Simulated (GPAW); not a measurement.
# Surface energy and work function of Nb(100) from slabs of 4 to 14 layers (LDA)

How do energy and work function of Nb(100) films settle with thickness, and what surface energy follows?

Set-up. GPAW 26.7.0, plane waves at 450 eV with PAW setups; symmetric 1×1 slabs cut at the tabulated lattice constant (two decimals; low-temperature values for the alkali metals), atoms at bulk places, 7.5 Å of vacuum on each side, one in-plane mesh for all thicknesses, Fermi-Dirac smearing of 0.1 eV. Energies are extrapolated to zero smearing and count from the program's reference atoms. Functional LDA. The cell's area is 10.890 Å².

The runs, one held back:

```tsv
layers	energy (eV)	work function (eV)
4	−41.3474	3.99
5	−52.8919	3.99
6	−64.3615	3.99
7	−75.7489	3.99
8	−87.1840	4.00
9	−98.6233	4.00
10	−110.0264	4.00
11	−121.4520	4.00
12	−132.8709	4.00
14	?	?
```

To predict: What surface energy do these runs give, and what energy and work function should the 14-layer slab have?

Worked answer. A slab of n layers has E(n) = nε + 2Aγ once its middle is bulk-like. A line through n = 6 to 12 has the slope ε = −11.4206 eV a layer and the intercept 2Aγ = 4.1758 eV (r.m.s. residual 10.7 meV). So γ = 4.1758 / (2 × 10.890 Å²) = 0.1917 eV/Å² = 3.07 J/m², with a standard error of about 0.02 J/m² from the scatter about the line. For 14 layers: 4.1758 + 14 × (−11.4206) = −155.713 eV; the run gives −155.708 eV, 5.0 meV over the line. The work function has no such law: from 6 to 12 layers it moves between 3.99 and 4.00 eV (mean 4.00), and the 14-layer slab gives 4.00 eV. The thinnest slab, 4 layers, lies −0.01 eV from that mean. The measured value for this face is 3.97 eV (“Anisotropic work function of elemental crystals” (2019, arxiv:1902.07811)); the unrelaxed 14-layer slab lies 0.03 eV over it.

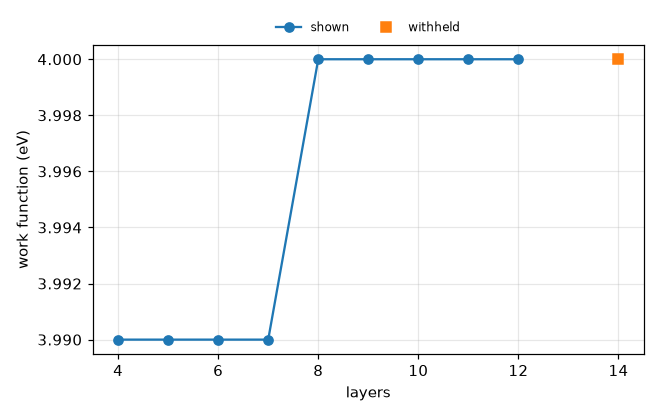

Work function against thickness.

**Limits.** The surfaces are unrelaxed, so γ is an upper bound for this functional and lattice constant. The tabulated lattice constant isn't the functional's own, which strains the slab a little.

Wall times in the study that this comes from, which may hold more runs than are used here (GPAW, whole script, LDA, Nb, k-mesh 16×16, cutoff 450 eV), all on 1 thread of Arm Neoverse V2, shared host:

| atoms | wall time |
| --- | --- |
| 4 | 3.6 min |
| 5 | 4.3 min |
| 6 | 12 min |
| 7 | 9.2 min |
| 8 | 18 min |
| 9 | 18 min |
| 10 | 33 min |
| 11 | 26 min |
| 12 | 1.6 h |
| 14 | 1.5 h |

[Logs are printed without paths, hosts, clocks, repeated set-up lines and the standing remarks that a program may print on its own settings, such as how far it seeks lower states.]
